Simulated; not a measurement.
# InGaAs2: freezing in a mode, part 2 of 2

Aim: for InGaAs2, trace the energy along mode 8.

DFT PBEsol, scalar-relativistic, plane waves, PAW. Earlier steps stand in the parts before.

## Step 11: Point x = 0.015 Å

Contents of input.yaml:

```yaml
crystal:
  lattice:
    - [4.2250012014, 0.0, 0.0]
    - [0.0, 4.2250012014, 0.0]
    - [0.0, 0.0, 5.962148]
  atoms:
    - { symbol: In, position: [0.0019102694, -0.0007801645, 0.5] }
    - { symbol: Ga, position: [0.4990804016, 0.500375569, 0.0] }
    - { symbol: As, position: [0.4964980837, -0.0005841023, 0.768475] }
    - { symbol: As, position: [0.0014302019, 0.5014302019, 0.231525] }
basis:
  ecutwfc: 420
kpoints:
  mp_grid: { grid: [12, 12, 8] }
hamiltonian:
  xc: pbesol
scf:
  occupations: { method: gaussian, width: 0.15 }
output:
  forces: true
  stress: true
  eigenvalues: true
  write_density: true
  write_potential: true
  elf: true
  volumetric_format: npy
```

The run is started by

```sh
dft run input.yaml --threads 2 --pin off --max-ram 5120MiB --backend cpu --events-out ev --progress --plain --runs-dir out
```

Log:

```text
Warning: RAYON_NUM_THREADS=2 ignored (pool sized by the plan → 2); use --threads N
Engine: dft, x86_64-unknown-linux-gnu
Pseudopotentials: kind: paw
Pseudopotential: In, paw, valence charge 13, recommended cutoff 420 eV (normal), In.paw
Pseudopotential: Ga, paw, valence charge 13, recommended cutoff 420 eV (normal), Ga.paw
Pseudopotential: As, paw, valence charge 15, recommended cutoff 420 eV (normal), As.paw
Functional definition: PBEsol
  exchange = pbesol_x
  correlation = pbesol_c
Crystal: 4 atoms, lattice volume = 106.428 Å³
Basis set: ecut = 420 eV, 2071 PW (Γ), exchange–correlation on 60×60×80 points (8 copies of the dense FFT grid, shifted against one another)
Bands: 34, of which v1, the nominal top of the filled ones, is band 28 counted from 1 (27 counted from 0)
Symmetry: 1 space group operations
Space group: P1 (ITA 1), of the structure as read, at distance tolerance 4.7e-5 Å
k-points: 580 of 1152 (time reversal used)
Non-local potential: In, projectors of the file, l = 0: 2, l = 1: 2, l = 2: 2, l = 3: 2
Non-local potential: Ga, projectors of the file, l = 0: 2, l = 1: 2, l = 2: 3, l = 3: 1
Non-local potential: As, projectors of the file, l = 0: 2, l = 1: 2, l = 2: 3, l = 3: 1
PAW form: soft (Blöchl's): semilocal exchange-correlation on the pseudo side does not see the compensation charge
PAW frozen core: In, regenerated for the run's functional, and the local potential with it (the file was generated under x = pbe(κ = 0.804, μ = 0.2195149727645171), c = pbe(β = 0.06672455060314922))
PAW frozen core: Ga, regenerated for the run's functional, and the local potential with it (the file was generated under x = pbe(κ = 0.804, μ = 0.2195149727645171), c = pbe(β = 0.06672455060314922))
PAW frozen core: As, regenerated for the run's functional, and the local potential with it (the file was generated under x = pbe(κ = 0.804, μ = 0.2195149727645171), c = pbe(β = 0.06672455060314922))
PAW one-centre angular grid: In, 590 points (default); XC on 64 Gauss nodes
PAW one-centre angular grid: Ga, 590 points (default); XC on 64 Gauss nodes
PAW one-centre angular grid: As, 590 points (default); XC on 64 Gauss nodes
Initial density: superposition of atomic densities (neutral atoms: chi_scale 0, normalization atom), corrected by the library's trained network
Initial wavefunctions: pseudopotential atomic-orbital guess
Functional: x = pbesol(κ = 0.804, μ = 0.12345679012345678), c = pbesol(β = 0.046)
SCF iter   1: F=—  HF=-18895.572736 eV  |F-HF|=—  |Δ(HF+E_count)|=         —  Δρ=3.84e-3  dr2=2.82e-2  ethr=1.77e-3  ⟨swp⟩=5.7  Hψ=76707  notcnv=0
preconditioner: auto → Resta (q_TF=auto, 2.451 Å⁻¹)  ε∞=3.4  [insulator: Δε(μ)=0.415 eV  Ē_g=13.981 eV  σ=0.150 eV  W_gap=0.84  n_scr=28 (ndim 8)  ℏωp=21.6 eV  f_vac=0.111  D(μ)=0.03/eV (n_scr^D=0)  ε∞_Penn≈3.4]
SCF iter   2: F=—  HF=-18895.562654 eV  |F-HF|=—  |Δ(HF+E_count)|=   1.01e-2  Δρ=1.92e-3  dr2=6.00e-3  ethr=5.03e-5  ⟨swp⟩=2.1  Hψ=35162  notcnv=0
SCF iter   3: F=—  HF=-18895.561552 eV  |F-HF|=—  |Δ(HF+E_count)|=   1.10e-3  Δρ=5.96e-4  dr2=5.86e-4  ethr=1.07e-5  ⟨swp⟩=2.0  Hψ=26249  notcnv=0  defer=1
SCF iter   4: F=—  HF=-18895.561558 eV  |F-HF|=—  |Δ(HF+E_count)|=   6.57e-6  Δρ=2.80e-4  dr2=1.29e-4  ethr=1.05e-6  ⟨swp⟩=2.5  Hψ=33291  notcnv=0  defer=1
SCF iter   5: F=—  HF=-18895.561619 eV  |F-HF|=—  |Δ(HF+E_count)|=   6.08e-5  Δρ=1.42e-4  dr2=2.43e-5  ethr=2.30e-7  ⟨swp⟩=2.0  Hψ=29111  notcnv=0  defer=1
SCF iter   6: F=—  HF=-18895.561626 eV  |F-HF|=—  |Δ(HF+E_count)|=   6.68e-6  Δρ=3.96e-5  dr2=1.69e-6  ethr=4.33e-8  ⟨swp⟩=2.0  Hψ=29151  notcnv=0  defer=1
SCF iter   7: F=—  HF=-18895.561629 eV  |F-HF|=—  |Δ(HF+E_count)|=   2.85e-6  Δρ=1.44e-5  dr2=1.57e-7  ethr=3.03e-9  ⟨swp⟩=2.0  Hψ=34951  notcnv=0  defer=1
SCF iter   8: F=-18895.561629 eV  HF=-18895.561629 eV  |F-HF|=5.60e-9  |Δ(HF+E_count)|=   4.31e-8  Δρ=4.42e-6  dr2=1.80e-8  ethr=1.79e-10  ⟨swp⟩=12.5  Hψ=154142  notcnv=0
SCF 1 converged in 8 iterations: F = -18895.561629 eV  dr2 = 1.80e-8
SCF converged after 8 iterations
Free energy (F): -18895.561629 eV
Harris-Foulkes:  -18895.561629 eV  (|F-HF|=5.60e-9)
Internal energy: -18895.561265 eV  (E = F + TS)
E sigma→0 (E₀):  -18895.561447 eV
Entropy (-TS):   -0.000364 eV (-0.091 meV/atom)
Fermi energy:    7.251757 eV
--- Per-component energies (eV) ---
  E_band       = -669.067926
  E_kinetic    = 563.361420
  E_local      = -7397.353773  (includes V_loc(G=0)·N_el)
  E_nonlocal   = -542.105625
  E_hartree    = 3637.513809
  E_xc         = -437.609919
  E_vxc        = -314.235061  (∫ρ·V_xc dr)
  E_paw        = -9620.595299  (= ΣΔE_a)
  E_vpaw       = -253.768394  (= ΣTr[D̂ρ^β])
  E_aug_tail   = -0.000063  (compensation charges beyond the density's cutoff)
  E_ewald      = -5101.803552
  E_core_change = 3.031738  (= ΣΔE_core)
  E_smearing   = -0.000364  (= −TS)
  E_closure    = 0.000000  (closes the sum)
  Σ components = -18895.561629   (vs F -18895.561629, Δ=0.00e0)
--- Forces (eV/Å), atoms counted from 1 ---
  atom   1  In    -0.14316558     0.05845466    -0.00384781
  atom   2  Ga     0.04184770    -0.01708789    -0.00095852
  atom   3  As     0.17126613     0.02856569     0.04036284
  atom   4  As    -0.06994686    -0.06993298    -0.03555643
  max |Σ_I F_I| component: 1.39e-6 eV/Å
--- Stress (GPa, compression-positive) ---
       -2.779979       0.000004       0.154800
        0.000004      -2.789857       0.063192
        0.154800       0.063192      -2.374871
  P = ⅓ Tr σ = -2.6482 GPa (-26.482 kbar)
--- Band table (eV; the first three rows and the last of 580) ---
  k-point 0: bands = ["-27.9273", "-27.9273", "-27.9263", "-27.9261", "-27.9185", "-27.9182", "-27.9149", "-27.9143", "-27.9131", "-27.9129", "-7.6519", "-7.5968", "-7.5968", "-7.5686", "-7.5381", "-7.1910", "-7.0681", "-7.0676", "-7.0076", "-6.9911", "-4.8083", "-2.7776", "1.0462", "4.7385", "4.7389", "6.7031", "7.0260", "7.1396", "7.1438", "8.6625", "8.8907", "10.8934", "10.9038", "10.9172"]
  k-point 1: bands = ["-27.9273", "-27.9272", "-27.9263", "-27.9261", "-27.9185", "-27.9182", "-27.9149", "-27.9143", "-27.9131", "-27.9129", "-7.6513", "-7.5967", "-7.5967", "-7.5685", "-7.5381", "-7.1936", "-7.0684", "-7.0679", "-7.0072", "-6.9911", "-4.7564", "-2.9050", "1.2354", "4.7936", "4.7940", "5.9108", "6.9854", "6.9855", "7.7960", "8.6226", "9.0781", "10.7056", "11.1225", "11.1244"]
  k-point 2: bands = ["-27.9273", "-27.9272", "-27.9263", "-27.9261", "-27.9185", "-27.9182", "-27.9148", "-27.9143", "-27.9131", "-27.9129", "-7.6499", "-7.5963", "-7.5963", "-7.5683", "-7.5381", "-7.1998", "-7.0692", "-7.0687", "-7.0062", "-6.9911", "-4.6045", "-3.2186", "1.7341", "4.9441", "4.9537", "4.9963", "6.6182", "6.6186", "8.5636", "8.6760", "9.4713", "10.2987", "11.6852", "11.6869"]
  k-point 579: bands = ["-27.9279", "-27.9271", "-27.9255", "-27.9254", "-27.9188", "-27.9182", "-27.9150", "-27.9148", "-27.9125", "-27.9124", "-7.6402", "-7.6402", "-7.5730", "-7.5567", "-7.5511", "-7.1609", "-7.1602", "-7.0294", "-7.0272", "-6.9799", "-2.7508", "-2.7508", "0.6590", "1.6971", "4.0614", "4.1547", "4.2510", "4.2549", "11.1867", "11.2847", "11.5267", "11.5286", "12.0634", "12.0644"]
```

Wall time 84 s (2 threads of Intel Xeon Platinum 8488C (Sapphire Rapids), shared host); peak memory 1.6 GiB.

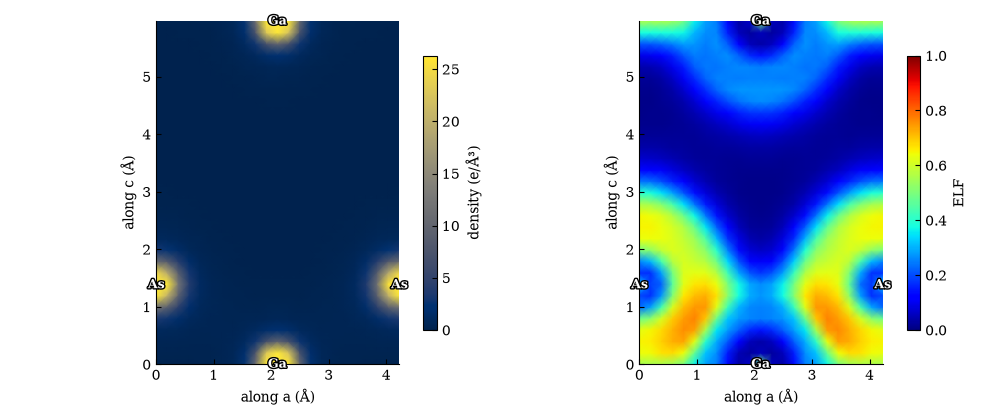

Density (left) and ELF (right) in a lattice plane of the grid's cell (edges 4.23 and 5.96 Å, at 0.500 of the third edge), which holds Ga and As. Only atoms in the plane are labelled; the density scale stops at 26.30 e/Å³. Both are smooth fields of the valence electrons: close to the nuclei they are not physical.

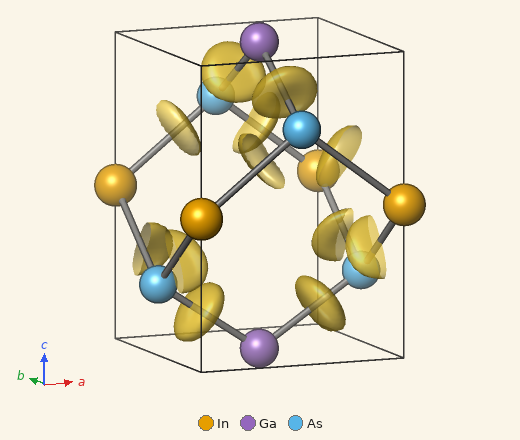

Surface of ELF = 0.69, drawn in one cell.

Maxima of ELF outside the ion cores: 0.77 on the As–Ga line, 1.1 Å from As; 0.75 on the As–In line, 1.1 Å from As.

## Step 12: A further run, with the input changed

Changes to input.yaml since step 11:

```diff
@@ -17,10 +17,6 @@
 scf:
-  occupations: { method: gaussian, width: 0.15 }
+  max_iter: 75
 output:
   forces: true
+  eigenvalues: true
   stress: true
-  eigenvalues: true
-  write_density: true
-  write_potential: true
-  elf: true
-  volumetric_format: npy
```

The run is started by

```sh
dft run input.yaml --threads 2 --pin off --max-ram 5120MiB --backend cpu --events-out ev --progress --plain --runs-dir out
```

Log:

```text
Error: YAML parse error: `scf.occupations.method` is required: fixed only where the cell keeps a band gap throughout the run, explicit beside scf.occupations.values (under evaluate: without them), else a smearing such as fermi_dirac (scf.occupations.width is optional; its entry in the input reference gives the default)
```

Wall time 0.02 s (2 threads of Intel Xeon Platinum 8488C (Sapphire Rapids), shared host); peak memory 0.031 GiB.

## Step 13: Why it ended so

Nothing was computed: the input was turned down at the start. It says: «`scf.occupations.method` is required: fixed only where the cell keeps a band gap throughout the run, explicit beside scf.occupations.values (under evaluate: without them) ...»

In the input, scf.occupations.method is missing; scf.occupations.width is missing. A block that this kind of run needs isn't there.

Remedy: set scf.occupations.method to gaussian and scf.occupations.width to 0.15.

## Step 14: All points together

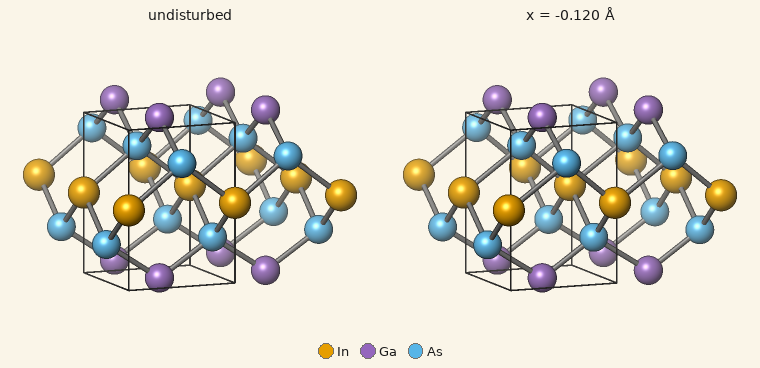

The undisturbed cell and the costliest point of the scan, at one scale, with neighbouring cells.

Collected from the runs (energy zero: the undisturbed cell):

```
 x (Å)  ΔE (meV/cell)  force along the mode (eV/Å)  pressure (GPa)
-0.120          160.4                        2.686            -2.0
-0.060           39.9                        1.333            -2.5
 0.000            0.0                        0.000            -2.7
 0.015            2.5                       -0.333            -2.6
 0.030           10.0                       -0.665            -2.6
 0.045           22.5                       -0.999            -2.6
 0.075           62.5                       -1.669            -2.4
 0.090           90.0                       -2.006            -2.3
 0.105          122.7                       -2.345            -2.2
```

Not run, since symmetry makes them alike: 0.120 repeats -0.120, -0.090 repeats 0.090, 0.060 repeats -0.060, -0.030 repeats 0.030. Energy, pressure and gap are the same there.

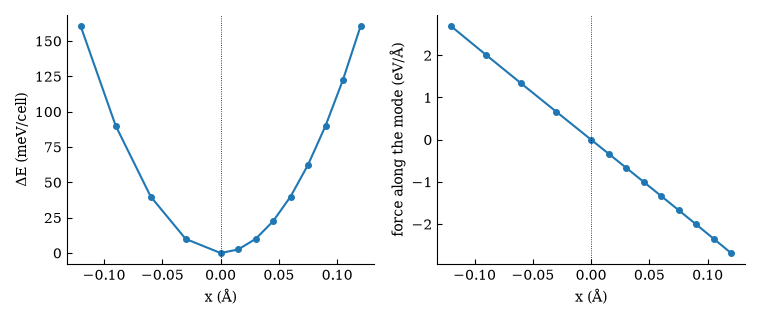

ΔE and force along the mode along the scan; points alike by symmetry are filled in.

## Step 15: Outcome

This closing draws on all 2 parts.

| quantity | value |
| --- | --- |
| harmonic wavenumber of the mode | 205 cm⁻¹ |
| the same from the force at an amplitude of 0.015 Å | 205 cm⁻¹ |
| step 12, run with method left out, width left out (against step 11) | refused |

**Reading.** The force at the smallest amplitude gives 205 cm⁻¹ against 205 cm⁻¹ from the phonon run, so the curve is close to a parabola there. No sampled point lies below the undisturbed cell.
